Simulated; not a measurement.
## Nb3Au2: single-point calculation

Nb3Au2 (I4/mmm, 5 atoms in the cell), computed with DFT PBEsol, scalar-relativistic, plane waves, PAW, no spin polarisation.

The structure derives from an entry of the Crystallography Open Database. Figures and captions count atoms from 1; the log counts them from 0 in places.

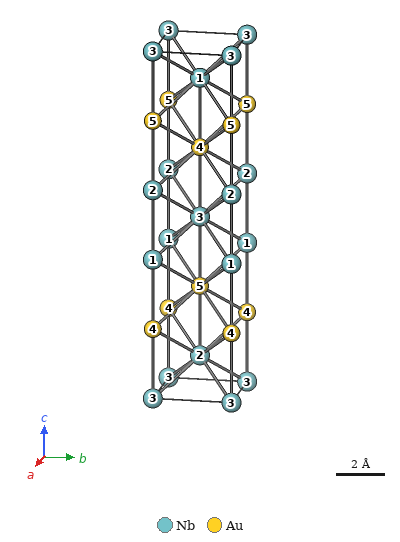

Figure 1. The input geometry (ball-and-stick view of the cell 2 times as large as that of the calculation, set on its symmetry axes, seen slightly off an axis; atoms are numbered from 1 in the order of the input). An atom can appear more than once, as a periodic image.

### Summary

| quantity | value |
| --- | --- |
| outcome | converged |
| space group (tolerance 0.01 Å) | I4/mmm (139) |
| electrons treated | 77 |
| free energy | −39501.4947 eV |
| Fermi energy | 19.516 eV |
| gap on the k-point mesh | none (metallic) |
| pressure | −1.09 GPa |
| largest force (length of the vector) | 0.062 eV/Å |
| hardware | 2 threads of Arm Neoverse N1, 98 GiB of memory available, shared host |
| wall time | 37 s (CPU time 73 s) |
| peak memory | 0.55 GiB |

### Notes

Spin–orbit coupling is left out, which matters for Au.

### The input
```yaml
crystal:
  lattice:
    - [0.0, -3.38, 0.0]
    - [3.38, 0.0, 0.0]
    - [-1.69, 1.69, 7.59]
  atoms:
    - { symbol: Nb, position: [0.4, 0.4, 0.8] }
    - { symbol: Nb, position: [0.6, 0.6, 0.2] }
    - { symbol: Nb, position: [0.0, 0.0, 0.0] }
    - { symbol: Au, position: [0.2, 0.2, 0.4] }
    - { symbol: Au, position: [0.8, 0.8, 0.6] }
basis:
  ecutwfc: 420
  fft_grid_basis: typed
kpoints:
  mp_grid: { grid: [10, 10, 10] }
hamiltonian:
  xc: pbesol
  pseudopotentials: { kind: paw }
scf:
  occupations: { method: gaussian, width: 0.05 }
output:
  forces: true
  stress: true
  eigenvalues: true
  bader: true
  write_density: true
  volumetric_format: npy
```

Launched with:
```bash
dft run input.yaml --threads 2 --pin off --max-ram 4096MiB --backend cpu --events-out ev --progress --plain --runs-dir out
```

### The program's output
```
Engine: dft, aarch64-unknown-linux-gnu
Pseudopotentials: kind: paw
Pseudopotential: Nb, paw, valence charge 13, recommended cutoff 420 eV (normal), Nb.paw
Pseudopotential: Au, paw, valence charge 19, recommended cutoff 420 eV (normal), Au.paw
Functional definition: PBEsol
  exchange = pbesol_x
  correlation = pbesol_c
Crystal: 5 atoms, lattice volume = 86.711 Å³
Basis set: ecut = 420 eV, 1701 PW (Γ), exchange–correlation on 48×48×108 points (8 copies of the dense FFT grid, shifted against one another)
Bands: 47, of which v1, the nominal top of the filled ones, is band 39 counted from 1 (38 counted from 0)
Symmetry: 16 space group operations
Space group: I4/mmm (ITA 139), of the structure as read, at distance tolerance 4.4e-5 Å
k-points: 102 of 1000
Non-local potential: Nb, projectors of the file, l = 0: 3, l = 1: 2, l = 2: 2, l = 3: 1
Non-local potential: Au, projectors of the file, l = 0: 3, l = 1: 2, l = 2: 2, l = 3: 1
PAW form: soft (Blöchl's): semilocal exchange-correlation on the pseudo side does not see the compensation charge
PAW frozen core: Nb, regenerated for the run's functional, and the local potential with it (the file was generated under x = pbe(κ = 0.804, μ = 0.2195149727645171), c = pbe(β = 0.06672455060314922))
PAW frozen core: Au, regenerated for the run's functional, and the local potential with it (the file was generated under x = pbe(κ = 0.804, μ = 0.2195149727645171), c = pbe(β = 0.06672455060314922))
PAW one-centre angular grid: Nb, 590 points (default); XC on 64 Gauss nodes
PAW one-centre angular grid: Au, 590 points (default); XC on 64 Gauss nodes
Initial density: superposition of atomic densities (neutral atoms: chi_scale 0, normalization atom), corrected by the library's trained network
Initial wavefunctions: pseudopotential atomic-orbital guess
Functional: x = pbesol(κ = 0.804, μ = 0.12345679012345678), c = pbesol(β = 0.046)
SCF iter   1: F=—  HF=-39501.499684 eV  |F-HF|=—  |Δ(HF+E_count)|=         —  Δρ=6.58e-3  dr2=3.19e-2  ethr=1.77e-3  ⟨swp⟩=5.6  Hψ=14768  notcnv=0  defer=3
preconditioner: auto → Kerker (q_TF=auto, 2.675 Å⁻¹)  [metal: Δε(μ)=0.014 eV  Ē_g=6.003 eV  σ=0.050 eV  W_gap=0.16  n_scr=26 (ndim 8)  ℏωp=24.3 eV  f_vac=0.000  D(μ)=2.90/eV (n_scr^D=20)]
SCF iter   2: F=—  HF=-39501.496897 eV  |F-HF|=—  |Δ(HF+E_count)|=   2.79e-3  Δρ=3.41e-3  dr2=8.36e-3  ethr=4.15e-5  ⟨swp⟩=2.0  Hψ=7159  notcnv=0  defer=9
SCF iter   3: F=—  HF=-39501.494791 eV  |F-HF|=—  |Δ(HF+E_count)|=   2.11e-3  Δρ=4.94e-4  dr2=2.30e-4  ethr=1.09e-5  ⟨swp⟩=2.0  Hψ=6311  notcnv=0  defer=9
SCF iter   4: F=—  HF=-39501.494752 eV  |F-HF|=—  |Δ(HF+E_count)|=   3.84e-5  Δρ=1.02e-4  dr2=1.10e-5  ethr=2.98e-7  ⟨swp⟩=2.2  Hψ=6551  notcnv=0  defer=9
SCF iter   5: F=—  HF=-39501.494749 eV  |F-HF|=—  |Δ(HF+E_count)|=   3.61e-6  Δρ=2.33e-5  dr2=4.49e-7  ethr=1.43e-8  ⟨swp⟩=2.1  Hψ=6248  notcnv=0  defer=9
SCF iter   6: F=-39501.494749 eV  HF=-39501.494749 eV  |F-HF|=6.21e-9  |Δ(HF+E_count)|=   3.90e-8  Δρ=4.91e-6  dr2=1.76e-8  ethr=1.30e-10  ⟨swp⟩=7.9  Hψ=18206  notcnv=0
SCF 1 converged in 6 iterations: F = -39501.494749 eV  dr2 = 1.76e-8
  greatest PAW one-centre occupation: 1.001 electrons in one spin orbital (limit 2), on the Au atom at site 4 (counted from 0), in its partial waves of l = 0
SCF converged after 6 iterations
Free energy (F): -39501.494749 eV
Harris-Foulkes:  -39501.494749 eV  (|F-HF|=6.21e-9)
Internal energy: -39501.490980 eV  (E = F + TS)
E sigma→0 (E₀):  -39501.492864 eV
Entropy (-TS):   -0.003769 eV (-0.754 meV/atom)
Fermi energy:    19.515922 eV
--- Per-component energies (eV) ---
  E_band       = -636.001325
  E_kinetic    = 2393.338473
  E_local      = -6106.560594  (includes V_loc(G=0)·N_el)
  E_nonlocal   = 513.461294
  E_hartree    = 2401.686765
  E_xc         = -978.920363
  E_vxc        = -1189.811312  (∫ρ·V_xc dr)
  E_paw        = -28181.666509  (= ΣΔE_a)
  E_vpaw       = -1049.804333  (= ΣTr[D̂ρ^β])
  E_aug_tail   = 0.002788  (compensation charges beyond the density's cutoff)
  E_ewald      = -9544.017919
  E_core_change = 1.185085  (= ΣΔE_core)
  E_smearing   = -0.003769  (= −TS)
  E_closure    = -0.000000  (closes the sum)
  Σ components = -39501.494749   (vs F -39501.494749, Δ=0.00e0)
--- Forces (eV/Å), atoms counted from 1 ---
  atom   1  Nb     0.00000000    -0.00000000    -0.00263789
  atom   2  Nb     0.00000000    -0.00000000     0.00263789
  atom   3  Nb    -0.00000000     0.00000000     0.00000000
  atom   4  Au     0.00000000    -0.00000000    -0.06164356
  atom   5  Au     0.00000000    -0.00000000     0.06164356
  max |Σ_I F_I| component: 6.94e-18 eV/Å
--- Stress (GPa, compression-positive) ---
       -0.970243       0.000000       0.000000
        0.000000      -0.970243       0.000000
        0.000000       0.000000      -1.327101
  P = ⅓ Tr σ = -1.0892 GPa (-10.892 kbar)
--- Band table (eV; the first three rows and the last of 102) ---
  k-point 0: bands = ["-86.7232", "-86.7126", "-38.1704", "-38.1083", "-38.1014", "-38.1014", "-38.0155", "-38.0155", "-35.3592", "-35.2942", "-34.6039", "-11.5828", "-11.5147", "-11.5147", "-11.4463", "-11.3130", "-11.3130", "-10.7449", "-10.4850", "-10.4850", "10.6275", "12.8322", "13.0581", "14.1602", "14.2731", "14.3700", "14.3700", "14.4762", "14.5977", "15.3437", "15.3437", "15.8783", "15.9757", "16.5563", "17.2358", "18.5664", "19.5693", "19.6558", "19.6558", "20.2737", "20.2737", "21.5694", "21.6510", "21.6510", "21.7698", "21.9619", "22.8871"]
  k-point 1: bands = ["-86.7232", "-86.7126", "-38.1704", "-38.1083", "-38.1014", "-38.1014", "-38.0155", "-38.0155", "-35.3590", "-35.2943", "-34.6039", "-11.5823", "-11.5147", "-11.5147", "-11.4465", "-11.3131", "-11.3131", "-10.7452", "-10.4850", "-10.4850", "10.6470", "12.8286", "13.0414", "14.0283", "14.2737", "14.3711", "14.3711", "14.4925", "14.6712", "15.3449", "15.3449", "15.9321", "15.9737", "16.5246", "17.2812", "18.5917", "19.5770", "19.6539", "19.6539", "20.1996", "20.1996", "21.5588", "21.7642", "21.7753", "21.7753", "21.8497", "22.9804"]
  k-point 2: bands = ["-86.7232", "-86.7126", "-38.1704", "-38.1084", "-38.1014", "-38.1014", "-38.0155", "-38.0155", "-35.3585", "-35.2948", "-34.6039", "-11.5811", "-11.5145", "-11.5145", "-11.4470", "-11.3133", "-11.3133", "-10.7461", "-10.4849", "-10.4849", "10.7006", "12.8193", "12.9987", "13.7753", "14.2752", "14.3741", "14.3741", "14.5365", "14.7812", "15.3479", "15.3479", "15.9686", "16.0564", "16.4427", "17.4082", "18.6557", "19.5974", "19.6496", "19.6496", "20.0415", "20.0415", "21.5309", "21.6117", "21.7496", "22.0761", "22.0761", "23.1566"]
  k-point 101: bands = ["-86.7174", "-86.7174", "-38.1355", "-38.1354", "-38.1283", "-38.1283", "-38.0178", "-38.0178", "-35.2943", "-35.2679", "-34.6132", "-11.8260", "-11.8259", "-11.5450", "-11.4968", "-11.4966", "-11.2729", "-10.8592", "-10.5352", "-10.5351", "12.7943", "12.8556", "13.5661", "13.5704", "14.6218", "14.6323", "14.6730", "15.1695", "16.0035", "16.0036", "16.4781", "16.8123", "17.1679", "17.3659", "17.4679", "18.0778", "18.1590", "19.2412", "19.5902", "21.1177", "21.3853", "22.4386", "22.4794", "22.5367", "22.6690", "22.8258", "23.1386"]
--- Bader charges: 5 sites ---
  site symbol  charge [e]  shift [e]
     0     Nb      0.6626     0.0001
     1     Nb      0.6630     0.0001
     2     Nb      0.1571     0.0000
     3     Au     -0.7413     0.0001
     4     Au     -0.7413     0.0001
  estimated error of the sums over rays = 5.3e-4 e
```

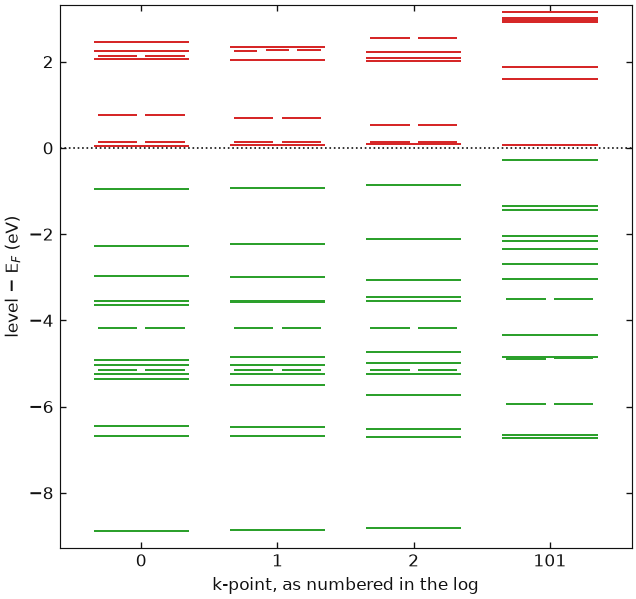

Figure 2. Kohn–Sham levels near the Fermi level (dotted) at the few k-points that the log prints; levels within 0.02 eV of each other stand side by side. The system is metallic on the full mesh.
